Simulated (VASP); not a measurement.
# Bands of CsAuBr₃ along high-symmetry lines, by element

CsAuBr₃ (space group I4/mmm, No. 139), with a = 7.810 Å and c = 11.461 Å. Calculated in VASP with the LDA functional and spin–orbit coupling (3 × 3 × 3 k-points). The size of the dots shows how much of each state lies on each element, as shares of the weight projected on atoms.

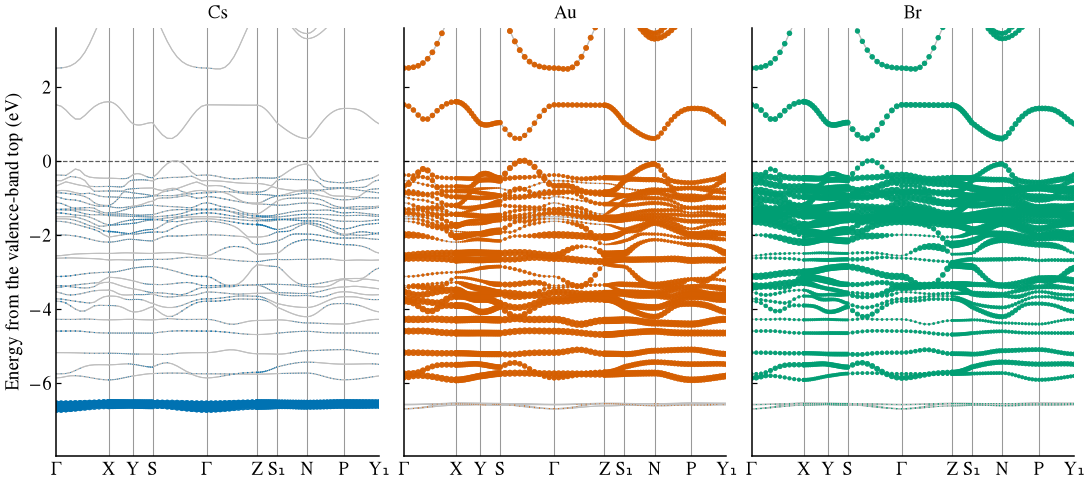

At the valence-band top, between S and Γ (about 45 % of the way from S), 59 % of the weight lies on Au and 41 % on Br. At the conduction-band bottom, at N, 58 % of the weight lies on Br and 42 % on Au. On the lines shown, the highest filled state is between S and Γ (about 45 % of the way from S), the lowest empty one at N. The gap is 0.60 eV, only 10 meV less than the smallest vertical one. Another minimum, between S and Γ (about 36 % of the way from S), lies only 1 meV higher. LDA as a rule gives too small a gap, so the measured one is probably larger.

Run time: 8.6 min on 8 MPI ranks of Intel Xeon 6975P-C (Granite Rapids), shared host (VASP, SCF and bands, LDA, spin-orbit, CsAuBr3, 10 atoms, k-mesh 3×3×3, cutoff 400 eV).
